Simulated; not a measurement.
## Cost against accuracy in the optics of Na3AsBr6

How far do the settings move the optical read-outs of Na3AsBr6?

Main program and level: unnamed code; DFT, PBE, plane-wave PAW, default files, scalar-relativistic, independent-particle optical response without local fields.

## 1. Set-up

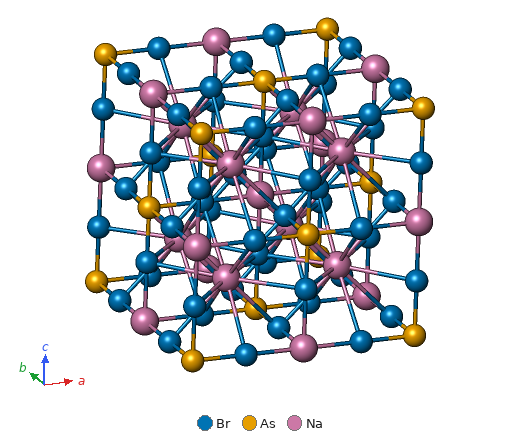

The cell as given, slightly off an axis (bromine blue, arsenic orange, sodium pink). This picture shows the conventional cell, with its axes. Some periodic images of atoms are drawn too.

## 2. Spectrum

The spectrum is a sum over vertical transitions between filled and empty bands at the fixed density, so many empty bands are needed.

File input.yaml:

```yaml
crystal:
  lattice:
    - [0.0, 5.50764, 5.50764]
    - [5.50764, 0.0, 5.50764]
    - [5.50764, 5.50764, 0.0]
  atoms:
    - { symbol: Br, position: [0.759626, 0.759626, 0.240374] }
    - { symbol: Br, position: [0.759626, 0.240374, 0.759626] }
    - { symbol: Br, position: [0.240374, 0.759626, 0.240374] }
    - { symbol: Br, position: [0.240374, 0.759626, 0.759626] }
    - { symbol: Br, position: [0.240374, 0.240374, 0.759626] }
    - { symbol: Br, position: [0.759626, 0.240374, 0.240374] }
    - { symbol: As, position: [0.0, 0.0, 0.0] }
    - { symbol: Na, position: [0.5, 0.5, 0.5] }
    - { symbol: Na, position: [0.25, 0.25, 0.25] }
    - { symbol: Na, position: [0.75, 0.75, 0.75] }
kpoints:
  mp_grid: { grid: [4, 4, 4] }
scf:
  occupations: { method: fixed }
hamiltonian:
  xc: pbe
  pseudopotentials: { kind: paw }
output:
  optics:
    e_range: [0, 14]
    de: 0.05
    sigma: 0.15
    nscf_kmesh: { grid: [4, 4, 4] }
    bands: { spectra_wanted_up_to: 14 }
```

Started as:

```sh
$ dft run input.yaml --threads 4 --pin off --max-ram 8192MiB --backend cpu --events-out ev --progress --plain --runs-dir out
```

Numbers of over 12 decimals in the logs are rounded to 6 here.

What it wrote:

```text
[...]
Crystal: 10 atoms, lattice volume = 334.139 Å³
Basis set: ecut = 420 eV, 6423 PW (Γ)
Bands: 52, of which v1, the nominal top of the filled ones, is band 42 counted from 1 (41 counted from 0)
[...]
Space group: Fm-3m (ITA 225), of the structure as read, at distance tolerance 6.9e-5 Å
k-points: 8 of 64
[...]
preconditioner: auto → Resta (q_TF=auto, 2.167 Å⁻¹)  ε∞=3.1  [insulator: Δε(μ)=2.490 eV  Ē_g=9.974 eV  n_scr=58 (ndim 8)  ℏωp=14.4 eV  f_vac=0.163  ε∞_Penn≈3.1]
[...]
SCF 1 converged in 10 iterations: F = -26024.142378 eV  dr2 = 7.41e-12
[...]
SCF converged after 10 iterations
Free energy (F): -26024.142378 eV
[...]
Fermi energy:    1.351213 eV
[...]
(head of the table of spectra)
# eps_inf(xx yy zz) = 4.530792 4.530792 4.530792
# eps_inf_bands = all
# eps_inf_summed_bands(xx yy zz) = 4.498248 4.498248 4.498248
# eps_inf_completed(xx yy zz) = 4.530792 4.530792 4.530792
# k_sum = mesh_cells
# eps2_relative_error = 0.0011
# eps_inf_relative_error = 0.0039
# f_sum_n_eff(xx yy zz) = 49.131930 49.131930 49.131930 of n_electrons = 84.000000
# f_sum_n_eff_momentum_only(xx yy zz) = 48.423436 48.423436 48.423436
# n_bands = 127
# n_bands_set_by = photon_energy
# valid_up_to_ev = 21.417067
# evaluated_top_ev = 75.500000
# all_electron_strengths = true
# band_completion = completed
# lanczos_steps = 7
# wanted_up_to_ev = 14.000000
# change_inside_cells = 0.0003 (estimated)
```

Wall time 48 s (4 threads of Arm Neoverse V1, shared host); peak memory 1.6 GiB.

This step gave:

* electronic dielectric constant ε∞, mean over x, y and z (by symmetry where fewer were run): 4.531
* absorption onset, first axis (α over 10⁴ cm⁻¹, or the direct gap if that lies higher): 2.699 eV
* main peak of Im epsilon, first axis: 4.545 eV
* photocurrent from vertical transitions in a film 500 nm thick on a perfect mirror (two passes), AM1.5G, no front reflection, all carriers collected: 3.994 mA/cm²
* least direct gap on the mesh: 2.699 eV
* bands summed: 127
* spectra valid up to: 21.42 eV
* program's estimate of the k-sum error in Im epsilon: 0.11 %
* electrons in the f-sum: 49.13

The Im ε, any direction has structure finer than the step of the table below, so its rows give means over 0.5 eV, whole bins alone (the curve runs from 0 to 14 eV). Peaks (eV: height): 3.65: 6.15, 4.55: 6.70, 8.40: 3.93.

Im ε, any direction against photon energy; means over each step:

```tsv
photon energy (eV)	Im ε, any direction
2.0	0
2.5	0.184
3.0	3.54
3.5	5.12
4.0	4.87
4.5	6.28
5.0	4.34
5.5	2.47
6.0	1.08
6.5	1.61
7.0	1.92
7.5	2.49
8.0	3.40
8.5	3.84
9.0	3.13
9.5	2.49
10.0	2.63
10.5	2.22
11.0	1.64
11.5	1.93
12.0	1.96
12.5	1.95
13.0	1.35
13.5	1.13
```

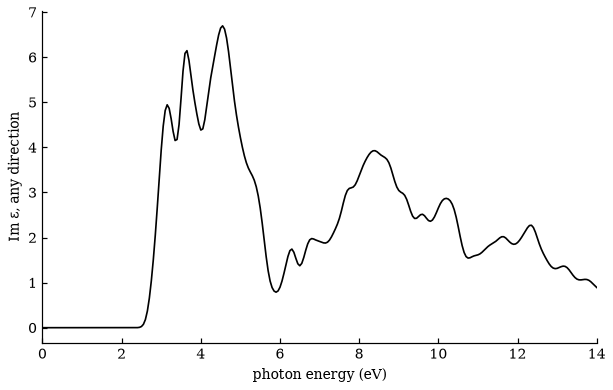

Im ε, any direction, plotted against photon energy.

## 3. Functional LDA

The cell stays as it is, so only the potential changes with the functional.

This step: DFT, LDA, plane-wave PAW, default files, scalar-relativistic, independent-particle optical response without local fields.

input.yaml, as its differences from that of step 2:

```diff
@@ -21,3 +21,3 @@
 hamiltonian:
-  xc: pbe
+  xc: lda
   pseudopotentials: { kind: paw }
```

What it wrote:

```text
[...]
Crystal: 10 atoms, lattice volume = 334.139 Å³
Basis set: ecut = 420 eV, 6423 PW (Γ)
Bands: 52, of which v1, the nominal top of the filled ones, is band 42 counted from 1 (41 counted from 0)
[...]
k-points: 8 of 64
[...]
SCF 1 converged in 11 iterations: F = -25345.584429 eV  dr2 = 3.86e-12
[...]
SCF converged after 11 iterations
Free energy (F): -25345.584429 eV
[...]
Fermi energy:    1.017538 eV
[...]
(head of the table of spectra)
# eps_inf(xx yy zz) = 4.740857 4.740857 4.740857
# eps_inf_bands = all
# eps_inf_summed_bands(xx yy zz) = 4.707392 4.707392 4.707392
# eps_inf_completed(xx yy zz) = 4.740857 4.740857 4.740857
# k_sum = mesh_cells
# eps2_relative_error = 0.0011
# eps_inf_relative_error = 0.0039
# f_sum_n_eff(xx yy zz) = 48.920344 48.920344 48.920344 of n_electrons = 84.000000
# f_sum_n_eff_momentum_only(xx yy zz) = 48.243902 48.243902 48.243902
# n_bands = 127
# n_bands_set_by = photon_energy
# valid_up_to_ev = 21.224538
# evaluated_top_ev = 74.650000
# all_electron_strengths = true
# band_completion = completed
# lanczos_steps = 7
# wanted_up_to_ev = 14.000000
# change_inside_cells = 0.0003 (estimated)
```

Elapsed: 48 s, on 4 threads; peak memory 1.6 GiB; 3 min of CPU time.

This step gave:

- electronic dielectric constant ε∞, mean over x, y and z (by symmetry where fewer were run): 4.741
- absorption onset, first axis (α over 10⁴ cm⁻¹, or the direct gap if that lies higher): 2.604 eV
- main peak of Im epsilon, first axis: 4.437 eV
- photocurrent from vertical transitions in a film 500 nm thick on a perfect mirror (two passes), AM1.5G, no front reflection, all carriers collected: 4.988 mA/cm²
- least direct gap on the mesh: 2.604 eV
- spectra valid up to: 21.22 eV
- electrons in the f-sum: 48.92

The Im ε has structure finer than the step of the table below, so its rows give means over 1 eV, whole bins alone (the curve runs from 0 to 14 eV). Peaks (eV: height): base run 3.6: 6.15, 4.5: 6.70, 8.4: 3.93; functional LDA 3.0: 5.30, 3.6: 6.41, 4.5: 6.82, 8.2: 3.93.

The runs together. Im ε against photon energy; means over each step:

```tsv
photon energy (eV)	base run	functional LDA
1	0	0
2	0.00114	0.00977
3	2.96	3.59
4	5.43	6.01
5	4.56	4.12
6	1.38	1.63
7	1.91	2.27
8	3.38	3.59
9	3.14	2.94
10	2.59	2.43
11	1.74	1.72
12	2.03	1.93
13	1.40	1.25
```

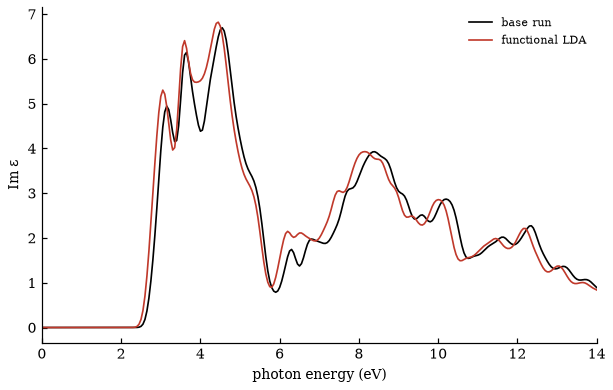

Im ε, plotted against photon energy.

ε∞ goes from 4.53 to 4.74, the least direct gap goes from 2.70 to 2.60 eV, the onset goes from 2.70 to 2.60 eV and the main peak goes from 4.54 to 4.44 eV, at about the same cost.

## 4. Functional r2SCAN

r2SCAN is a meta-GGA; through the kinetic-energy density it tends to open gaps somewhat over a GGA.

This step: DFT, r2SCAN, plane-wave PAW, default files, scalar-relativistic, independent-particle optical response without local fields.

input.yaml, as its differences from that of step 3:

```diff
@@ -21,3 +21,3 @@
 hamiltonian:
-  xc: lda
+  xc: r2scan
   pseudopotentials: { kind: paw }
```

What it wrote:

```text
[...]
Crystal: 10 atoms, lattice volume = 334.139 Å³
Basis set: ecut = 500 eV, 8441 PW (Γ), exchange–correlation on 240×240×240 points (64 copies of the dense FFT grid, shifted against one another)
Bands: 52, of which v1, the nominal top of the filled ones, is band 42 counted from 1 (41 counted from 0)
[...]
k-points: 8 of 64
[...]
SCF 1 converged in 10 iterations: F = -26098.466035 eV  dr2 = 7.38e-12
[...]
SCF converged after 10 iterations
Free energy (F): -26098.466035 eV
[...]
Fermi energy:    1.091475 eV
[...]
(head of the table of spectra)
# eps_inf(xx yy zz) = 4.111430 4.111430 4.111430
# eps_inf_bands = all
# eps_inf_summed_bands(xx yy zz) = 4.080712 4.080712 4.080712
# eps_inf_completed(xx yy zz) = 4.111430 4.111430 4.111430
# k_sum = mesh_cells
# eps2_relative_error = 0.0011
# eps_inf_relative_error = 0.0040
# f_sum_n_eff(xx yy zz) = 51.593978 51.593978 51.593978 of n_electrons = 84.000000
# f_sum_n_eff_momentum_only(xx yy zz) = 46.146420 46.146420 46.146420
# n_bands = 127
# n_bands_set_by = photon_energy
# valid_up_to_ev = 22.523522
# evaluated_top_ev = 79.000000
# all_electron_strengths = true
# band_completion = completed
# lanczos_steps = 7
# wanted_up_to_ev = 14.000000
# change_inside_cells = 0.0003 (estimated)
```

Wall time 82 s (4 threads); peak memory 2.5 GiB; 5.2 min of CPU time.

This step gave:

```
electronic dielectric constant ε∞, mean over x, y and z (by symmetry where fewer were run)                                                          : 4.111
absorption onset, first axis (α over 10⁴ cm⁻¹, or the direct gap if that lies higher)                                                               : 2.972 eV
main peak of Im epsilon, first axis                                                                                                                 : 3.851 eV
photocurrent from vertical transitions in a film 500 nm thick on a perfect mirror (two passes), AM1.5G, no front reflection, all carriers collected : 2.012 mA/cm²
least direct gap on the mesh                                                                                                                        : 2.972 eV
spectra valid up to                                                                                                                                 : 22.52 eV
electrons in the f-sum                                                                                                                              : 51.59
```

The Im ε has structure finer than the step of the table below, so its rows give means over 0.5 eV, whole bins alone (the curve runs from 0 to 14 eV). Peaks (eV: height): base run 3.65: 6.15, 4.55: 6.70, 8.40: 3.93; functional r2SCAN 3.85: 6.12, 4.95: 6.08, 9.15: 3.69.

The runs together. The Im ε by photon energy; means over each step:

```tsv
photon energy (eV)	base run	functional r2SCAN
2.0	0	0
2.5	0.184	0.00121
3.0	3.54	1.06
3.5	5.12	4.10
4.0	4.87	4.85
4.5	6.28	3.77
5.0	4.34	5.58
5.5	2.47	3.73
6.0	1.08	1.92
6.5	1.61	0.662
7.0	1.92	1.50
7.5	2.49	1.85
8.0	3.40	2.08
8.5	3.84	2.99
9.0	3.13	3.59
9.5	2.49	3.23
10.0	2.63	2.55
10.5	2.22	2.33
11.0	1.64	2.56
11.5	1.93	1.68
12.0	1.96	1.69
12.5	1.95	1.89
13.0	1.35	2.05
13.5	1.13	1.62
```

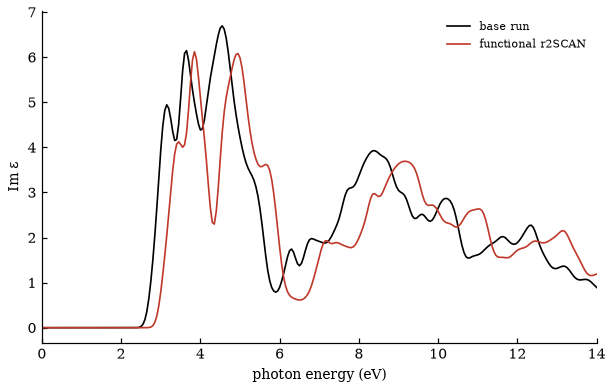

Im ε, plotted against photon energy.

ε∞ goes from 4.53 to 4.11, the least direct gap goes from 2.70 to 2.97 eV, the onset goes from 2.70 to 2.97 eV and the main peak goes from 4.54 to 3.85 eV, at 1.7 times the base run's time.

## 5. Static response with local fields, r2SCAN

A static field by perturbation theory: the induced potential is included, and the Born charges come with it.

This step: DFT, r2SCAN, plane-wave PAW, default files, scalar-relativistic, static field response by perturbation theory with local fields.

input.yaml, as its differences from that of step 4:

```diff
@@ -23,8 +23,2 @@
   pseudopotentials: { kind: paw }
-output:
-  optics:
-    e_range: [0, 14]
-    de: 0.05
-    sigma: 0.15
-    nscf_kmesh: { grid: [4, 4, 4] }
-    bands: { spectra_wanted_up_to: 14 }
+dielectric: {}
```

What it wrote:

```text
[...]
Crystal: 10 atoms, lattice volume = 334.139 Å³
Basis set: ecut = 500 eV, 8441 PW (Γ), exchange–correlation on 240×240×240 points (64 copies of the dense FFT grid, shifted against one another)
Bands: 52, of which v1, the nominal top of the filled ones, is band 42 counted from 1 (41 counted from 0)
[...]
k-points: 13 of 64 (irreducible under 8 space group operations, time reversal used)
[...]
SCF 1 converged in 9 iterations: F = -26098.466035 eV  dr2 = 8.11e-11
[...]
DFPT response loops at Γ: preconditioner auto → none (the input reference at scf.mixing.eps_inf says where Resta's filter doesn't serve); β = 0.50; Broyden in place of MSR1
[...]
Bands: 43, of which v1, the nominal top of the filled ones, is band 42 counted from 1 (41 counted from 0)
k-points: 10 of 64 (irreducible under 12 space group operations)
[...]
SCF 1 converged in 6 iterations: F = -26098.095681 eV  dr2 = 9.28e-9
[...]
SCF converged after 9 iterations
Free energy (F): -26098.466035 eV
[...]
Fermi energy:    1.091477 eV
[...]
ε∞ (high-frequency dielectric tensor):
[...]
solved inside a basis spanned on kpoints, on 4×4×4 k-points, its susceptibility summed on 8×8×8: ε∞ is read to err by 2.3e-2, Z* by 2.4e-2 e (field_mesh: kpoints solves on kpoints); Z* is corrected for what the basis lacks
```

Run time: 3.3 min. Hardware: 4 threads; peak memory 4 GiB.

This step gave:

| Quantity | Value |
| --- | --- |
| electronic dielectric constant ε∞, mean over x, y and z (by symmetry where fewer were run) | 3.422 |

ε∞ with local fields:

```
3.42 0.00 0.00
0.00 3.42 0.00
0.00 0.00 3.42
```

Diagonal elements. Born, by row:

```tsv
atom	Z*xx (e)	Z*yy (e)	Z*zz (e)
Br1	-0.654	-0.654	-2.874
Br2	-0.654	-2.874	-0.654
Br3	-0.654	-2.874	-0.654
Br4	-2.874	-0.654	-0.654
Br5	-0.654	-0.654	-2.874
Br6	-2.874	-0.654	-0.654
As7	4.11	4.11	4.11
Na8	1.61	1.61	1.61
Na9	1.322	1.322	1.322
Na10	1.322	1.322	1.322
```

The ε∞ with local fields is isotropic, 3.42.

## 6. The ladder

Missteps, static runs and runs along another axis are left out of this table.

Times are for 4 threads of Arm Neoverse V1, shared host. The runs compared:

```tsv
no.	run	electronic dielectric constant ε∞, mean over x, y and z (by symmetry where fewer were run)	main peak of Im epsilon, first axis (eV)	absorption onset, first axis (α over 10⁴ cm⁻¹, or the direct gap if that lies higher) (eV)	time	memory (GiB)
1	spectrum	4.531	4.545	2.699	48 s	1.6
2	functional LDA	4.741	4.437	2.604	48 s	1.6
3	functional r2SCAN	4.111	3.851	2.972	82 s	2.5
```

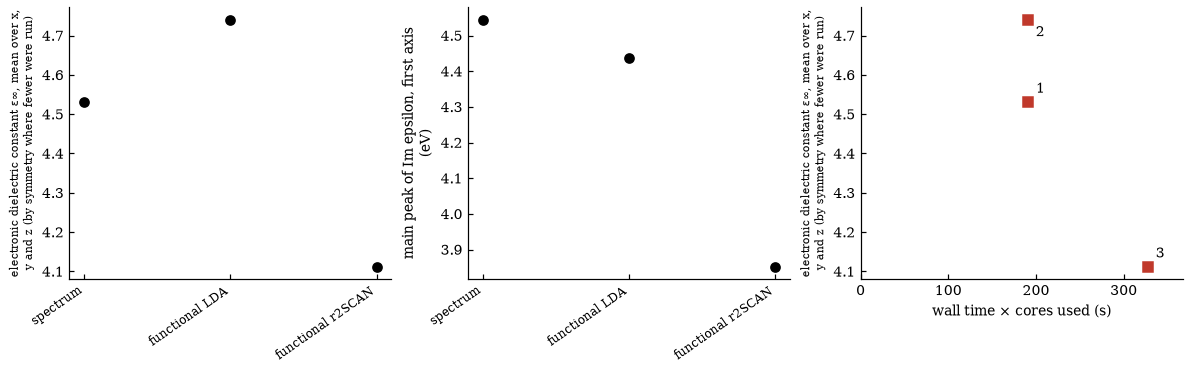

The series as plots; the last panel sets the first result against cost, with the runs numbered as in the table.

## 7. Summary of results

- electronic dielectric constant ε∞, mean over x, y and z (by symmetry where fewer were run) (independent particles): 4.53
- absorption onset, first axis (α over 10⁴ cm⁻¹, or the direct gap if that lies higher): 2.70 eV
- main peak of Im epsilon, first axis: 4.54 eV
- photocurrent from vertical transitions in a film 500 nm thick on a perfect mirror (two passes), AM1.5G, no front reflection, all carriers collected: 3.99 mA/cm²
- electronic dielectric constant ε∞, mean over x, y and z (by symmetry where fewer were run) (static response with local fields, r2SCAN): 3.42

**Reading.** ε∞ moves most in “functional r2SCAN” (-9 %) and “functional LDA” (+5 %). Lines 0.15 eV wide carry a tail of absorption under the direct gap, past the threshold already at 2.61 eV. Across the runs of step 6 the electronic dielectric constant ε∞, mean over x, y and z (by symmetry where fewer were run) runs from 4.11 (functional r2SCAN) to 4.74 (functional LDA), while the wall time spans a factor of 1.7. In the base spectrum excitons and phonon-assisted transitions are missing, and so are local fields; PBE gaps are as a rule too small, which pulls the onset down and ε∞ up. In the base run ε includes the program's bounded estimate of what the bands above those summed add.

[Logs are printed without paths, hosts, clocks, repeated set-up lines and the standing remarks that a program may print on its own settings, such as how far it seeks lower states.]

[Hosts, paths, dates, database ids (printed as entryN), source tags and the programs' standing remarks are cut or masked in the printed files.]
